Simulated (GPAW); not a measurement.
# MgBr₂: absorption of a single sheet

A sheet of MgBr₂, a = 3.884 Å in the plane. Its cell was built from a single layer of MnBr₂, with all Mn replaced by Mg. GPAW computed the response with PBE, with local fields in the random-phase approximation (RPA), on a mesh of 24 × 24 × 1 k-points, with Lorentzian lines of 0.20 eV full width, widened afterwards by a Gaussian of 0.23 eV to dampen the ripples of the k-mesh. The curve is for a free sheet in a vacuum, with light falling on it at a right angle.

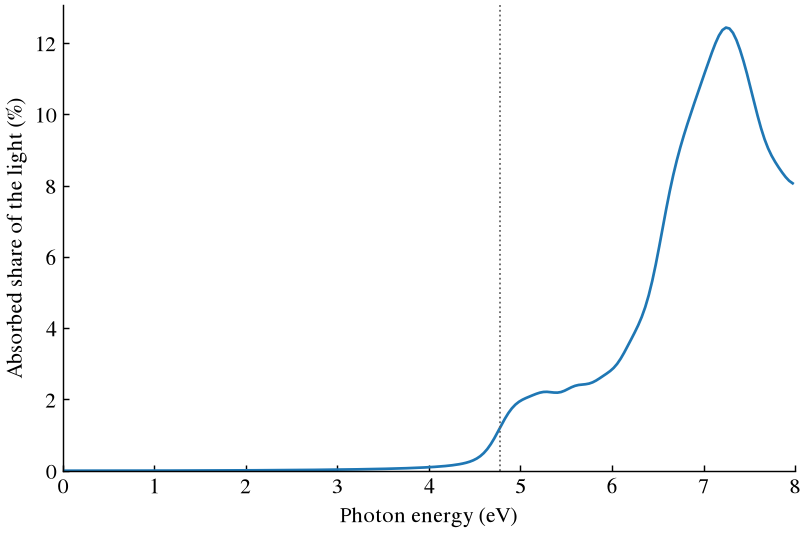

The dotted line marks the smallest vertical gap on the mesh, 4.77 eV. In the range drawn absorption is strongest at 7.2 eV, where the sheet takes up 12.4 % of the light.

Weak waves in the curves can still stem from the k-mesh. The attraction between electron and hole, which binds excitons especially strongly in sheets, is left out. PBE as a rule gives too small a gap, which the missing attraction, strong in sheets, offsets in part. Whether the sheet is stable in this form isn't tested.

Wall times in the study that this comes from, which may hold more runs than are used here (GPAW, PBE, MgBr2, 3 atoms, cutoff 500 eV), all on 1 thread of Arm Neoverse V2, shared host:

| run | k-mesh | local-field cutoff | wall time |
| --- | --- | --- | --- |
| SCF | 7×7×1 | – | 23 s |
| states at fixed density | 24×24×1 | – | 8.1 min |
| dielectric function | 24×24×1 | 50 eV | 71 s |

Each time is that of one step. Some steps read the files of earlier runs, which need not all be listed here.
